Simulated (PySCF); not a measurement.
# Ethene, chlorotrifluoro- (C₂ClF₃): NMR shifts, electronic excitations and K edges in gas and solvents, part 1 of 2

Aim: compute the NMR shifts, electronic excitations and K edges of Ethene, chlorotrifluoro- (C₂ClF₃) (`FC(F)=C(F)Cl`), and see what a dielectric continuum does where one was used.

Computed with PySCF 2.14.0, with density-fitted response routines of our own, on a single molecule, in the gas phase or a continuum. Atoms are numbered from 0 throughout.

**Experimental background.**

NIST CCCBDB Release 22 (SRD 101), experimental dipoles reports, for the gas: dipole moment 0.58 D.

The runs below are set against these values where they give the same quantity.

### 1 The starting structure

6 atoms, charge 0, multiplicity 1; geometry from: GFN2-xTB.

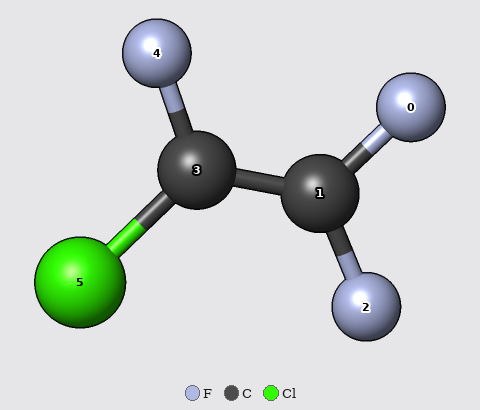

The starting geometry (fluorine light blue, carbon dark grey, chlorine green), atoms numbered.

### 2 Geometry optimisation at PBE0-D3(BJ)/def2-SVP

Job settings and geometry (Å):

```
{"job": {"xc": "PBE0", "basis": "def2-SVP", "d3": "d3bj", "grid": 1, "kind": "geom"}, "charge": 0, "multiplicity": 1}
F      0.583625    -0.716263     1.581436
C      0.210794     0.135597     0.642309
F      0.274419     1.384494     1.067524
C     -0.182078    -0.209968    -0.582136
F     -0.221889    -1.493422    -0.942910
Cl    -0.661748     0.901553    -1.787797
```

The program printed:

```text
step   0  E = -834.93244126  max force = 0.019866
step   1  E = -834.92899209  max force = 0.022580
step   2  E = -834.93164561  max force = 0.022701
step   3  E = -834.93260051  max force = 0.011134
step   4  E = -834.93322325  max force = 0.002927
step   5  E = -834.93323213  max force = 0.000728
step   6  E = -834.93323294  max force = 0.000541
step   7  E = -834.93323358  max force = 0.000175
optimisation converged
```

Wall time 18 s (1 thread, shared host).

The steps of the relaxation: (the energy doesn't fall at every step)

| step | energy from step 0 (eV) | largest force component (eV/Å) |
| --- | --- | --- |
| 0 | 0.0000 | 1.0216 |
| 1 | 0.0939 | 1.1611 |
| 2 | 0.0217 | 1.1673 |
| 3 | -0.0043 | 0.5725 |
| 4 | -0.0213 | 0.1505 |
| 5 | -0.0215 | 0.0374 |
| 6 | -0.0215 | 0.0278 |
| 7 | -0.0216 | 0.0090 |

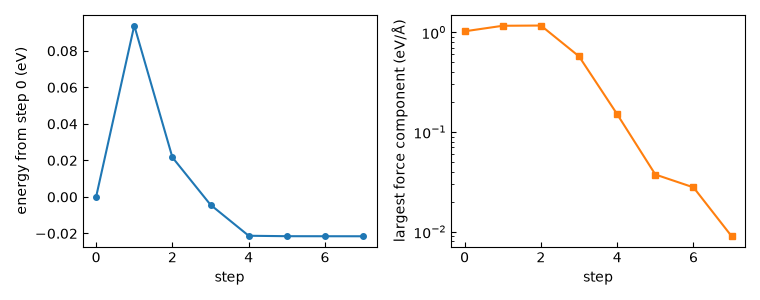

Energy and largest force along the relaxation.

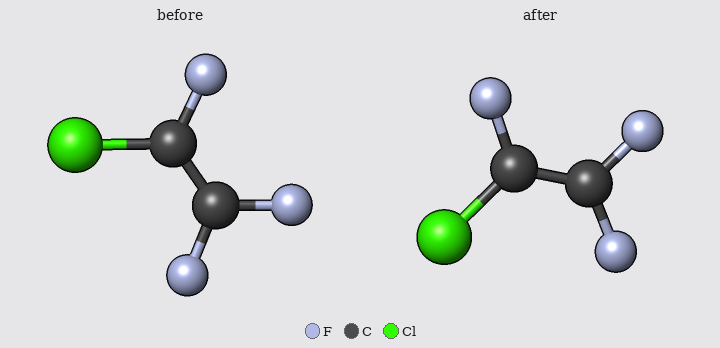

The geometry before (left) and after (right).

Close pairs (by a distance rule), those that changed most:

| bond | before (Å) | after (Å) | change (Å) |
| --- | --- | --- | --- |
| C1–F2 | 1.321 | 1.305 | -0.016 |
| F0–C1 | 1.322 | 1.307 | -0.015 |
| C3–F4 | 1.334 | 1.320 | -0.014 |
| C3–Cl5 | 1.709 | 1.704 | -0.005 |
| C1–C3 | 1.332 | 1.334 | +0.002 |

The next job starts from the end point, and lists it.

| at the end point | value |
| --- | --- |
| point group (found at 0.08 Å tolerance) | Cs |
| rotational constants (GHz, main isotopes) | 4.513, 2.275, 1.513 |
| dipole moment (D) | 0.37 |

### 3 NMR shieldings: PBE0/pcSseg-1 in benzene

Job settings and geometry (Å):

```
{"job": {"kind": "nmr", "xc": "PBE0", "basis": "pcSseg-1", "solvent": "benzene", "pop": true}, "charge": 0, "multiplicity": 1}
F      0.340978    -1.669095     0.618887
C      0.207677    -0.371274     0.547502
F      0.510561     0.235060     1.662598
C     -0.197097     0.262569    -0.554243
F     -0.487332    -0.409550    -1.652133
Cl    -0.371769     1.954719    -0.644475
```

Level: GIAO PBE0/pcSseg-1 NMR shielding, non-relativistic, IEF-PCM benzene.

The program printed:

```text
coarse grid: 7056 points
cycle   1  E = -835.1706203038  dE =  1.128e+00  |g| = 7.227e-01  |ddm| = 2.433e+00
cycle   2  E = -835.0611007490  dE =  1.095e-01  |g| = 1.105e+00  |ddm| = 1.050e+00
cycle   3  E = -835.2584143314  dE = -1.973e-01  |g| = 5.660e-02  |ddm| = 6.700e-01
cycle   4  E = -835.2587593502  dE = -3.450e-04  |g| = 2.765e-02  |ddm| = 4.553e-02
cycle   5  E = -835.2588933892  dE = -1.340e-04  |g| = 8.322e-03  |ddm| = 2.462e-02
cycle   6  E = -835.2589064241  dE = -1.303e-05  |g| = 2.786e-03  |ddm| = 7.019e-03
cycle   7  E = -835.2589081458  dE = -1.722e-06  |g| = 5.955e-04  |ddm| = 2.607e-03
final grid: 68976 points
cycle   8  E = -835.3109025009  dE = -2.931e-05  |g| = 4.856e-03  |ddm| = 1.566e-02
cycle   9  E = -835.3108991390  dE =  3.362e-06  |g| = 6.645e-03  |ddm| = 6.714e-03
cycle  10  E = -835.3109061394  dE = -7.000e-06  |g| = 6.412e-04  |ddm| = 3.954e-03
cycle  11  E = -835.3109061836  dE = -4.415e-08  |g| = 1.096e-04  |ddm| = 4.910e-04
cycle  12  E = -835.3109061848  dE = -1.196e-09  |g| = 7.399e-05  |ddm| = 1.275e-04
cycle  13  E = -835.3109061860  dE = -1.209e-09  |g| = 1.138e-05  |ddm| = 6.169e-05
cycle  14  E = -835.3109061860  dE = -3.524e-11  |g| = 3.522e-06  |ddm| = 1.130e-05
converged SCF energy = -835.3109061860

GIAO shielding tensors (ppm)
atom      isotropic    diamagn.    paramagn.     s11        s22        s33       span
  0 F      281.406     470.742    -189.336    253.986    286.715    303.517     49.530
  1 C       24.427     248.085    -223.658    -34.764     45.394     62.651     97.416
  2 F      297.179     471.268    -174.089    276.916    292.071    322.551     45.635
  3 C       51.330     248.600    -197.270     15.159     67.250     71.582     56.423
  4 F      330.508     470.407    -139.899    274.305    335.370    381.849    107.544
  5 Cl     752.320    1145.184    -392.864    597.332    692.029    967.600    370.267
```

Run time: 6.2 s. Hardware: 1 thread, shared host.

Shifts follow as δ = σ(reference) − σ, with reference shieldings (ppm) from runs at the same level and on the same kind of geometry: 13C TMS 184.9, 19F CFCl3 178.7. The references are single molecules in the same continuum, so shifts against H2O, NH3, PH3, H3PO4 or CFCl3 are not on the usual liquid scales and can be off by tens of ppm.

| atoms | environment | σ (ppm) | δ (ppm) |
| --- | --- | --- | --- |
| C1 | fully substituted alkene carbon | 24.4 | 160.5 |
| C3 | fully substituted alkene carbon | 51.3 | 133.5 |
| F0 | vinylic fluorine | 281.4 | -102.7 |
| F2 | vinylic fluorine | 297.2 | -118.4 |
| F4 | vinylic fluorine | 330.5 | -151.8 |
| Cl5 | chlorine bonded to C | 752 | – |

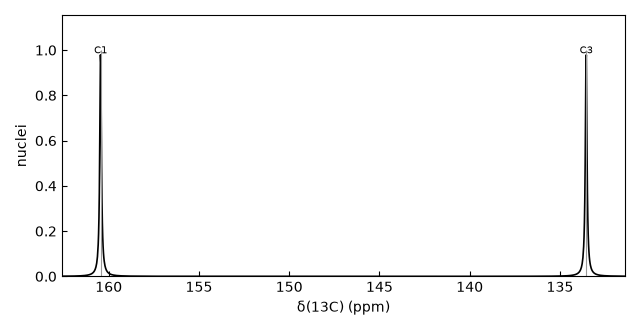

13C lines at the computed shifts, without couplings. Lines are broadened to a width of 0.11 ppm (Lorentzian).

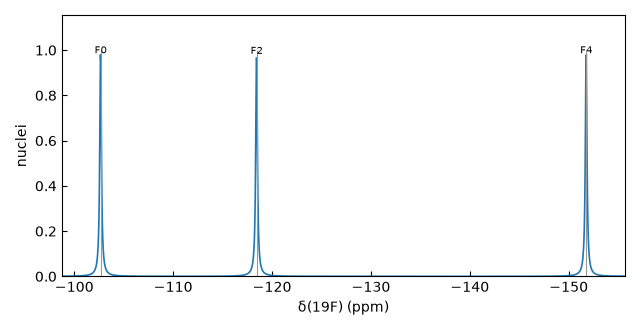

19F lines at the computed shifts, without couplings. Lines are broadened to a width of 0.20 ppm (Lorentzian).

Charges from the same density, by scheme (e):

| atoms | Mulliken | IAO | Hirshfeld | ESP fit |
| --- | --- | --- | --- | --- |
| F0 | -0.22 | -0.22 | -0.06 | -0.13 |
| C1 | 0.57 | 0.51 | 0.14 | 0.45 |
| F2 | -0.22 | -0.23 | -0.05 | -0.16 |
| C3 | 0.13 | 0.14 | 0.04 | -0.12 |
| F4 | -0.23 | -0.23 | -0.07 | -0.06 |
| Cl5 | -0.04 | 0.03 | 0.00 | 0.02 |

Mulliken charges:

| atom | value (e) |
| --- | --- |
| F0 | -0.22 |
| C1 | 0.57 |
| F2 | -0.22 |
| C3 | 0.13 |
| F4 | -0.23 |
| Cl5 | -0.04 |

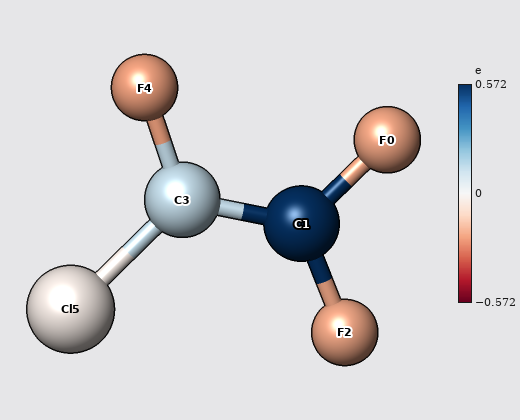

Mulliken charges, as colours on the atoms.

Mayer bond orders: F0–C1 1.03, C1–F2 1.05, C1–C3 1.67, C3–F4 1.00, C3–Cl5 1.05.

### 4 Shielding tensors: PBE0/pcSseg-1 in tetrahydrofuran

Job settings and geometry (Å):

```
{"job": {"kind": "nmr", "xc": "PBE0", "basis": "pcSseg-1", "solvent": "tetrahydrofuran", "pop": false}, "charge": 0, "multiplicity": 1}
F      0.340978    -1.669095     0.618887
C      0.207677    -0.371274     0.547502
F      0.510561     0.235060     1.662598
C     -0.197097     0.262569    -0.554243
F     -0.487332    -0.409550    -1.652133
Cl    -0.371769     1.954719    -0.644475
```

Level: GIAO PBE0/pcSseg-1 NMR shielding, non-relativistic, IEF-PCM tetrahydrofuran.

The program printed:

```text
coarse grid: 7056 points
cycle   1  E = -835.1725353970  dE =  1.127e+00  |g| = 7.168e-01  |ddm| = 2.433e+00
cycle   2  E = -835.0700970703  dE =  1.024e-01  |g| = 1.082e+00  |ddm| = 1.020e+00
cycle   3  E = -835.2589854106  dE = -1.889e-01  |g| = 5.680e-02  |ddm| = 6.454e-01
cycle   4  E = -835.2593410894  dE = -3.557e-04  |g| = 2.666e-02  |ddm| = 4.597e-02
cycle   5  E = -835.2594671164  dE = -1.260e-04  |g| = 8.056e-03  |ddm| = 2.405e-02
cycle   6  E = -835.2594792928  dE = -1.218e-05  |g| = 2.702e-03  |ddm| = 6.672e-03
cycle   7  E = -835.2594809285  dE = -1.636e-06  |g| = 5.367e-04  |ddm| = 2.423e-03
final grid: 68976 points
cycle   8  E = -835.3114753440  dE = -2.934e-05  |g| = 4.827e-03  |ddm| = 1.563e-02
cycle   9  E = -835.3114721651  dE =  3.179e-06  |g| = 6.541e-03  |ddm| = 6.589e-03
cycle  10  E = -835.3114789384  dE = -6.773e-06  |g| = 6.396e-04  |ddm| = 3.842e-03
cycle  11  E = -835.3114789824  dE = -4.399e-08  |g| = 1.122e-04  |ddm| = 4.879e-04
cycle  12  E = -835.3114789837  dE = -1.369e-09  |g| = 7.314e-05  |ddm| = 1.287e-04
cycle  13  E = -835.3114789849  dE = -1.195e-09  |g| = 1.083e-05  |ddm| = 6.029e-05
cycle  14  E = -835.3114789849  dE = -2.547e-11  |g| = 2.884e-06  |ddm| = 1.048e-05
converged SCF energy = -835.3114789849

GIAO shielding tensors (ppm)
atom      isotropic    diamagn.    paramagn.     s11        s22        s33       span
  0 F      281.795     470.792    -188.997    254.106    287.276    304.003     49.897
  1 C       24.215     248.020    -223.805    -35.056     45.061     62.641     97.697
  2 F      297.425     471.307    -173.882    277.231    292.611    322.434     45.203
  3 C       51.275     248.644    -197.370     15.015     67.262     71.547     56.532
  4 F      332.003     470.524    -138.522    276.264    336.134    383.610    107.347
  5 Cl     752.789    1145.178    -392.389    597.505    692.269    968.593    371.087
```

It took 5.2 s on 1 thread, shared host.

Key values: δ C1 161.1, C3 134.0, F0 -101.8, F2 -117.5 ppm.

### 5 Ultraviolet spectrum: PBE0/def2-SVPD

Job settings and geometry (Å):

```
{"job": {"kind": "uv", "xc": "PBE0", "basis": "def2-SVPD", "dynamic": true, "nstates": 6, "ntriplets": 0}, "charge": 0, "multiplicity": 1}
F      0.340978    -1.669095     0.618887
C      0.207677    -0.371274     0.547502
F      0.510561     0.235060     1.662598
C     -0.197097     0.262569    -0.554243
F     -0.487332    -0.409550    -1.652133
Cl    -0.371769     1.954719    -0.644475
```

Level: TDDFT PBE0/def2-SVPD, vertical, gas phase, core orbitals frozen in the response.

The program printed:

```text
coarse grid: 7056 points
cycle   1  E = -834.7897145083  dE =  1.091e+00  |g| = 6.694e-01  |ddm| = 3.585e+00
cycle   2  E = -834.6876400541  dE =  1.021e-01  |g| = 1.023e+00  |ddm| = 2.204e+00
cycle   3  E = -834.8702050573  dE = -1.826e-01  |g| = 6.046e-02  |ddm| = 1.338e+00
cycle   4  E = -834.8706604148  dE = -4.554e-04  |g| = 2.670e-02  |ddm| = 9.097e-02
cycle   5  E = -834.8707882706  dE = -1.279e-04  |g| = 8.657e-03  |ddm| = 3.482e-02
cycle   6  E = -834.8708033301  dE = -1.506e-05  |g| = 2.404e-03  |ddm| = 1.443e-02
cycle   7  E = -834.8708046238  dE = -1.294e-06  |g| = 7.191e-04  |ddm| = 5.637e-03
final grid: 68976 points
cycle   8  E = -834.9638131641  dE = -1.801e-05  |g| = 4.704e-03  |ddm| = 4.103e-02
cycle   9  E = -834.9638087005  dE =  4.464e-06  |g| = 7.101e-03  |ddm| = 1.219e-02
cycle  10  E = -834.9638171755  dE = -8.475e-06  |g| = 3.287e-04  |ddm| = 7.154e-03
cycle  11  E = -834.9638171974  dE = -2.191e-08  |g| = 8.323e-05  |ddm| = 6.482e-04
cycle  12  E = -834.9638171982  dE = -8.656e-10  |g| = 4.967e-05  |ddm| = 1.285e-04
cycle  13  E = -834.9638171986  dE = -4.168e-10  |g| = 7.443e-06  |ddm| = 5.845e-05
converged SCF energy = -834.9638171986

Static polarisability (au): isotropic 41.610, principal 29.374 40.081 55.375

Singlet excitations
state   eV       nm        f      main configurations
  1   6.0167    206.1   0.00034   H->L+1 0.95
  2   6.6572    186.2   0.00090   H->L+2 0.97
  3   7.4019    167.5   0.00059   H->L+3 0.86
  4   7.4587    166.2   0.38149   H->L 0.92
  5   8.1985    151.2   0.01623   H->L+4 0.89
  6   8.5618    144.8   0.01110   H-1->L+1 0.72, H->L+5 0.24
```

Run time: 11 s. Hardware: 1 thread, shared host.

The orbitals next to the gap, with their largest atomic shares:

| orbital | eV | atoms |
| --- | --- | --- |
| HOMO−3 | -12.34 | F4 48 %, Cl5 24 %, C3 12 % |
| HOMO−2 | -10.86 | Cl5 66 %, C3 16 %, F4 12 % |
| HOMO−1 | -10.20 | Cl5 84 %, C3 8 %, F4 5 % |
| HOMO | -7.59 | C3 27 %, C1 24 %, Cl5 21 % |
| LUMO | 0.02 | C1 32 %, C3 30 %, Cl5 12 % |
| LUMO+1 | 0.13 | Cl5 61 %, C3 22 %, C1 7 % |
| LUMO+2 | 0.42 | C1 34 %, Cl5 21 %, C3 20 % |

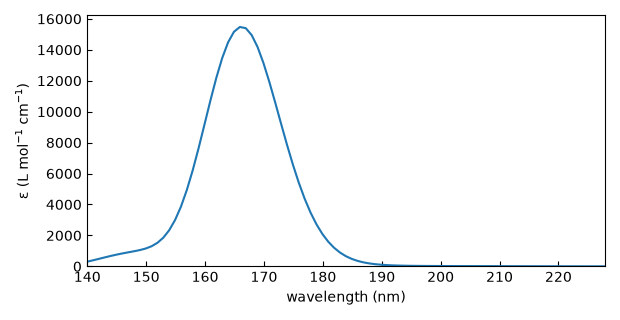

Absorption spectrum: each of the 6 states is a Gaussian band of 0.4 eV half-width at 1/e. Beyond the last state computed it falls off for lack of states.

Further results of this job:

| property | computed | measured |
| --- | --- | --- |
| dipole moment (D) | 0.37 | 0.58 |
| polarisability (Å³) | 6.17 | – |
| HOMO–LUMO gap (eV) | 7.62 | – |
| −ε(HOMO) (eV) | 7.59 | – |
| C6 with itself (au) | 814 | – |

Measured: gas; NIST CCCBDB Release 22 (SRD 101), experimental dipoles.

### 6 TDDFT and polarisability: PBE0/def2-SVPD in benzene

Job settings and geometry (Å):

```
{"job": {"kind": "uv", "xc": "PBE0", "basis": "def2-SVPD", "solvent": "benzene", "nstates": 6, "ntriplets": 0}, "charge": 0, "multiplicity": 1}
F      0.340978    -1.669095     0.618887
C      0.207677    -0.371274     0.547502
F      0.510561     0.235060     1.662598
C     -0.197097     0.262569    -0.554243
F     -0.487332    -0.409550    -1.652133
Cl    -0.371769     1.954719    -0.644475
```

Method: TDDFT PBE0/def2-SVPD, vertical, IEF-PCM benzene (non-equilibrium linear response), core orbitals frozen in the response.

The program printed:

```text
coarse grid: 7056 points
cycle   1  E = -834.7916611206  dE =  1.089e+00  |g| = 6.633e-01  |ddm| = 3.587e+00
cycle   2  E = -834.6981338868  dE =  9.353e-02  |g| = 9.965e-01  |ddm| = 2.102e+00
cycle   3  E = -834.8708573974  dE = -1.727e-01  |g| = 6.131e-02  |ddm| = 1.261e+00
cycle   4  E = -834.8713261142  dE = -4.687e-04  |g| = 2.622e-02  |ddm| = 8.683e-02
cycle   5  E = -834.8714554981  dE = -1.294e-04  |g| = 8.222e-03  |ddm| = 3.542e-02
cycle   6  E = -834.8714689926  dE = -1.349e-05  |g| = 2.511e-03  |ddm| = 1.499e-02
cycle   7  E = -834.8714704536  dE = -1.461e-06  |g| = 6.133e-04  |ddm| = 5.959e-03
final grid: 68976 points
cycle   8  E = -834.9644800153  dE = -1.806e-05  |g| = 4.661e-03  |ddm| = 4.092e-02
cycle   9  E = -834.9644758161  dE =  4.199e-06  |g| = 6.965e-03  |ddm| = 1.227e-02
cycle  10  E = -834.9644839710  dE = -8.155e-06  |g| = 3.304e-04  |ddm| = 7.194e-03
cycle  11  E = -834.9644839926  dE = -2.162e-08  |g| = 8.831e-05  |ddm| = 6.112e-04
cycle  12  E = -834.9644839935  dE = -9.159e-10  |g| = 5.669e-05  |ddm| = 1.797e-04
cycle  13  E = -834.9644839942  dE = -7.069e-10  |g| = 9.345e-06  |ddm| = 9.692e-05
converged SCF energy = -834.9644839942

Static polarisability (au): isotropic 46.360, principal 32.485 44.486 62.108

Singlet excitations
state   eV       nm        f      main configurations
  1   6.0144    206.1   0.00036   H->L+1 0.95
  2   6.6241    187.2   0.00118   H->L+2 0.97
  3   7.3031    169.8   0.47221   H->L 0.94
  4   7.3775    168.1   0.00041   H->L+3 0.85
  5   8.1448    152.2   0.02085   H->L+4 0.89
  6   8.5605    144.8   0.00727   H-1->L+1 0.54, H->L+5 0.43
```

Run time: 8.7 s. Hardware: 1 thread, shared host.

Key values: HOMO -7.52 eV, LUMO 0.10 eV; lowest singlet 6.01 eV.

### 7 TDDFT and polarisability: PBE0/def2-SVPD in tetrahydrofuran

Job settings and geometry (Å):

```
{"job": {"kind": "uv", "xc": "PBE0", "basis": "def2-SVPD", "solvent": "tetrahydrofuran", "nstates": 6, "ntriplets": 0}, "charge": 0, "multiplicity": 1}
F      0.340978    -1.669095     0.618887
C      0.207677    -0.371274     0.547502
F      0.510561     0.235060     1.662598
C     -0.197097     0.262569    -0.554243
F     -0.487332    -0.409550    -1.652133
Cl    -0.371769     1.954719    -0.644475
```

Method: TDDFT PBE0/def2-SVPD, vertical, IEF-PCM tetrahydrofuran (non-equilibrium linear response), core orbitals frozen in the response.

The program printed:

```text
coarse grid: 7056 points
cycle   1  E = -834.7933197438  dE =  1.087e+00  |g| = 6.582e-01  |ddm| = 3.587e+00
cycle   2  E = -834.7063220942  dE =  8.700e-02  |g| = 9.753e-01  |ddm| = 2.016e+00
cycle   3  E = -834.8714282072  dE = -1.651e-01  |g| = 6.204e-02  |ddm| = 1.201e+00
cycle   4  E = -834.8719168674  dE = -4.887e-04  |g| = 2.541e-02  |ddm| = 8.627e-02
cycle   5  E = -834.8720405750  dE = -1.237e-04  |g| = 7.854e-03  |ddm| = 3.511e-02
cycle   6  E = -834.8720527466  dE = -1.217e-05  |g| = 2.475e-03  |ddm| = 1.471e-02
cycle   7  E = -834.8720541755  dE = -1.429e-06  |g| = 5.438e-04  |ddm| = 5.919e-03
final grid: 68976 points
cycle   8  E = -834.9650647418  dE = -1.810e-05  |g| = 4.625e-03  |ddm| = 4.085e-02
cycle   9  E = -834.9650607469  dE =  3.995e-06  |g| = 6.856e-03  |ddm| = 1.219e-02
cycle  10  E = -834.9650686529  dE = -7.906e-06  |g| = 3.308e-04  |ddm| = 7.131e-03
cycle  11  E = -834.9650686744  dE = -2.155e-08  |g| = 9.039e-05  |ddm| = 5.982e-04
cycle  12  E = -834.9650686754  dE = -1.007e-09  |g| = 5.729e-05  |ddm| = 1.919e-04
cycle  13  E = -834.9650686762  dE = -7.528e-10  |g| = 8.529e-06  |ddm| = 9.927e-05
converged SCF energy = -834.9650686762

Static polarisability (au): isotropic 50.731, principal 35.913 48.540 67.739

Singlet excitations
state   eV       nm        f      main configurations
  1   6.0163    206.1   0.00035   H->L+1 0.95
  2   6.6257    187.1   0.00085   H->L+2 0.97
  3   7.3307    169.1   0.45912   H->L 0.93
  4   7.3614    168.4   0.00218   H->L+3 0.85
  5   8.1106    152.9   0.01942   H->L+4 0.89, H->L+3 0.08
  6   8.5646    144.8   0.00383   H->L+5 0.65, H-1->L+1 0.33
```

Run time: 8.7 s. Hardware: 1 thread, shared host.

Key values: HOMO -7.47 eV, LUMO 0.16 eV; lowest singlet 6.02 eV.

(Continued in part 2 of 2.)
